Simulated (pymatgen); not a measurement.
# AsNH₆O₄: X-ray and neutron lines compared

AsNH₆O₄, tetragonal, space group I4̄2d (No. 122), with a = 7.702 Å and c = 7.715 Å. Both patterns were computed from this one structure by kinematic theory, for Cu Kα radiation (1.5418 Å) and neutrons of 1.909 Å (nuclear scattering alone). The axis d doesn’t depend on the wavelength, so lines of the same planes stand at the same place.

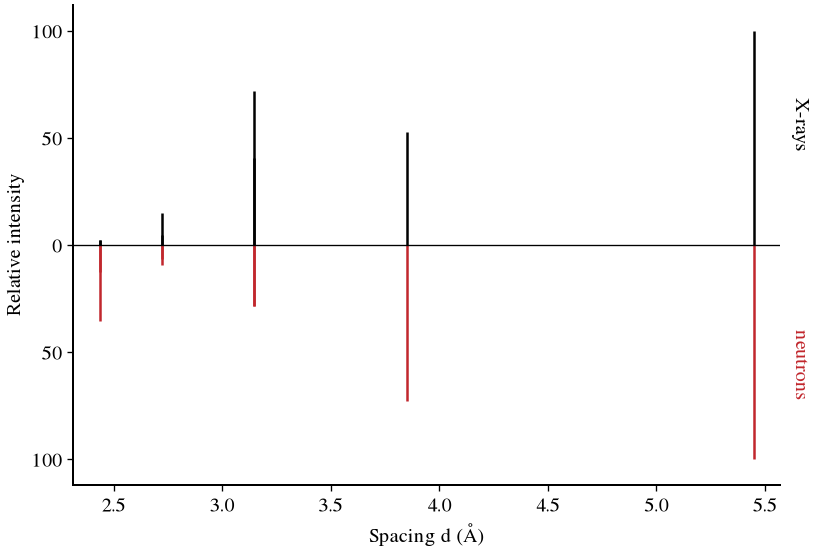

(101), at d = 5.451 Å, is the strongest line with both in the range shown. (301) goes from 1 % with X-rays to 36 % with neutrons. (112) goes from 72 % with X-rays to 28 % with neutrons. X-rays scatter from electrons, so As with 33 of them outweighs H with 1, and the atoms' scattering falls off towards small d. Neutrons scatter from nuclei, without such a fall-off, and with scattering lengths that have nothing to do with the number of electrons: 6.6 fm for As, 5.8 fm for O, 9.4 fm for N and −3.7 fm for H. The negative sign of H means a phase opposite to that of the other nuclei. Both patterns are scaled to their strongest line in the range shown; lines under about 0.5 % are missing.

Wall times of the underlying runs (pymatgen, AsH6NO4), all on 1 thread of Arm Neoverse V2, shared host:

| run | wall time |
| --- | --- |
| X-ray powder pattern | 1.2 s |
| neutron powder pattern | 1.2 s |
